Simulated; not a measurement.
**Single-point calculation, with input and output: Co2O2**

The run: single-point calculation of Co2O2, multiplicity 3. Method and program: UKS PBE0-D4/def2-TZVP.

The geometry comes from this level: PBE0-D4/def2-SVP.

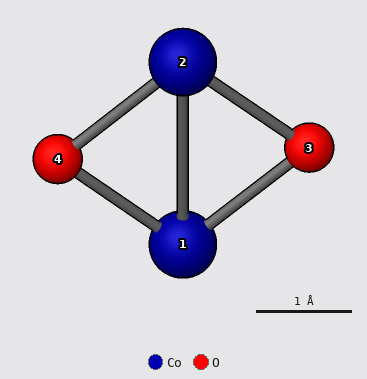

Figure 1. The input geometry (ball-and-stick view, seen at an oblique angle; atoms are numbered from 1 in the order of the input). Sticks mark near contacts. Bond lengths as drawn: Co–Co 2.37 Å and Co–O 1.77 to 1.78 Å.

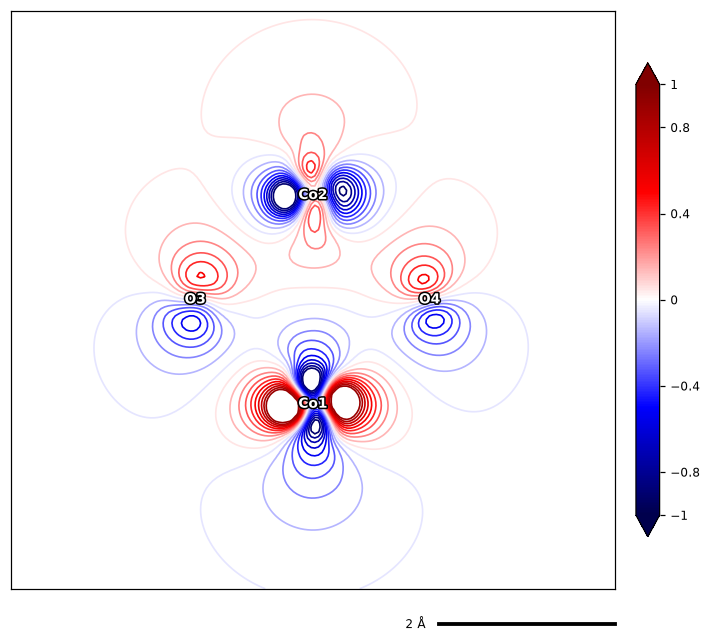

Figure 2. The HOMO (β) on the molecular plane (values in Å⁻³ᐟ²; the overall sign is arbitrary). Its weight (Hirshfeld) is mainly on Co1 (50 %), Co2 (25 %), O3 (10 %) and O4 (10 %); it is symmetric in the molecular plane (σ or in-plane lone-pair type). Its energy is −6.32 eV.

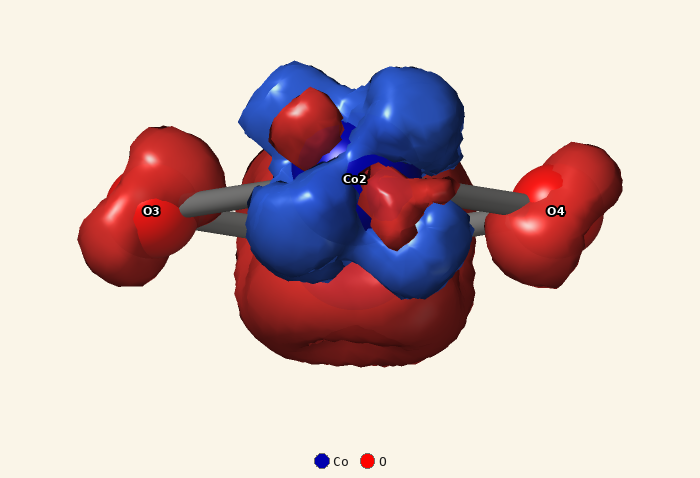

Figure 3. Isosurfaces of the spin density (α minus β) at +0.15 (red) and −0.15 e/Å³ (blue), seen from the side. The unpaired spin (2 electrons) lies mostly on Co1 (about 2.6), O3 (about 0.2) and O4 (about 0.2), in electrons by Hirshfeld's partition, with opposite, polarisation-induced spin on Co2.

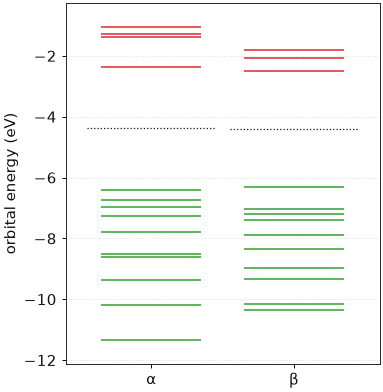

Figure 4. Orbital energies near the frontier for α and β spins; the dotted line parts filled from empty levels, and levels within 0.02 eV of each other stand side by side. α: highest filled −6.40 eV, lowest empty −2.37 eV, 4.03 eV apart; β: highest filled −6.32 eV, lowest empty −2.49 eV, 3.83 eV apart.

The input and output of the run follow.

The input
```yaml
crystal:
  periodic: [false, false, false]
  atoms:
    - {symbol: Co, position_ang: [-0.985766, 0.236866, -0.608914]}
    - {symbol: Co, position_ang: [0.986481, -0.242418, 0.605470]}
    - {symbol: O, position_ang: [-0.324660, 0.930604, 0.894582]}
    - {symbol: O, position_ang: [0.323944, -0.925052, -0.891149]}
basis:
  gaussian: {orbitals: def2-TZVP, initial_orbitals: start.molden}
magnetization: {spin_polarized: true, initial_magnetization: 2}
hamiltonian: {xc: pbe0, dispersion: d4}
scf: {omitted_lower_state_checks: [starts]}
output: {orbitals: {seedname: orbitals}}
```

Launch command:
```bash
dft run in.yaml --threads 4 --pin off --events-out ev --progress --plain --max-ram 3916MiB
```

What the program printed
```
Functional definition: PBE0
  name "PBE0"
  cite "Adamo & Barone, J. Chem. Phys. 110, 6158 (1999) doi:10.1063/1.478522"
  cite "Perdew, Burke & Ernzerhof, Phys. Rev. Lett. 77, 3865 (1996) doi:10.1103/PhysRevLett.77.3865"
  parent pbe
  parameter a = 0.25
  parameter kappa = 0.804
  parameter beta = 0.06672455060314922
  exchange = (1 - a)*pbe_x(kappa = kappa, mu = beta*pi^2/3) + a*exact_x
  correlation = pbe_c(beta = beta)
these checks for a lower state are left out or cut short: starts
1372 factors; their error is unknown
mean field evaluation 1: about -79328.2524 eV, gradient 1.2e2 eV
mean field evaluation 2: about -79331.7727 eV, gradient 5.0e0 eV
mean field evaluation 4: about -79332.0434 eV, gradient 1.7e-2 eV
mean field evaluation 8: about -79332.3317 eV, gradient 1.2e-1 eV
mean field evaluation 16: about -79332.3317 eV, gradient 3.4e-5 eV
mean field -79332.33172536 eV, -2915.4094175210 hartree, gradient 9.0e-6 eV, S^2 3.515878; 0 other end points of the search recorded, 0 dependent functions left out
reference -79332.33175788 eV, -2915.4094187161 hartree; 36, 34 occupied and 116, 118 virtual orbitals, 1372 factors
Total energy: -79332.40839312 eV, -2915.4122350095 hartree
Checks for a lower state left out: starts
```

Key numbers

| quantity | value |
| --- | --- |
| outcome | converged |
| total energy | −79332.4084 eV |
| mean-field energy | −79332.3318 eV |
| dispersion energy | −0.0766 eV |
| ⟨S²⟩ | 3.516 |
| SCF solution under orbital rotations | stable |
| HOMO (either spin) | −6.32 eV |
| LUMO (either spin) | −2.49 eV |
| hardware | 4 threads of Arm Neoverse V1, 23 GiB of memory available, shared host |
| wall time | 27 s (CPU time 1.7 min) |
| peak memory | 0.88 GiB |

⟨S²⟩ is 3.52 against 2.00 for a pure state: the solution is spin-contaminated.
